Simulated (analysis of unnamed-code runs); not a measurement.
# Image-charge correction for O_i in Li₂O, charge −1

An O interstitial, placed in a void with 8 neighbours in Li₂O (Fm3̄m), in a supercell of 81 atoms by PBEsol in GPAW. The plot shows how the electrostatic potential at each atom differs from that in the perfect host once the defect carries the charge −1, beside the potential of a point charge in the host's dielectric, repeated with the cell.

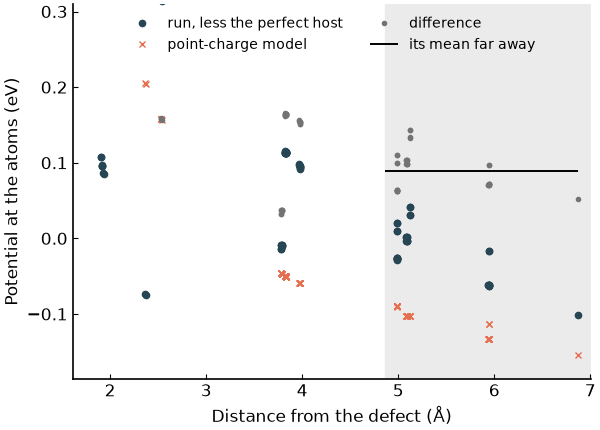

Near the defect the model needn't fit, since the charge is spread out and the atoms there have moved; far away the two should differ by a constant alone. The shaded range begins at 4.9 Å, the radius of the largest sphere that fits into the cell around the defect. Over the 35 atoms there the difference averages 0.089 eV, with a spread of 0.025 eV. The correction to the formation energy is the model's energy plus the charge times that shift: 0.32 + (−1) × (0.09) = 0.23 eV. The marks of 14 atoms near the defect lie partly outside the plot.

Unless a measurement is named, the values are calculated.

Measured cost of this study's runs, whether or not they are used above (PBEsol, Li27O14, 82 atoms), all on 4 MPI ranks of Arm Neoverse V1, shared host:

| program | run | charge | cutoff | wall time |
| --- | --- | --- | --- | --- |
| Quantum ESPRESSO's pw.x and pp.x | relaxation of atoms and post-processing | -2 | 544.2 eV | 13 min |
| Quantum ESPRESSO's pw.x and pp.x | relaxation of atoms and post-processing | 0 | 544.2 eV | 17 min |
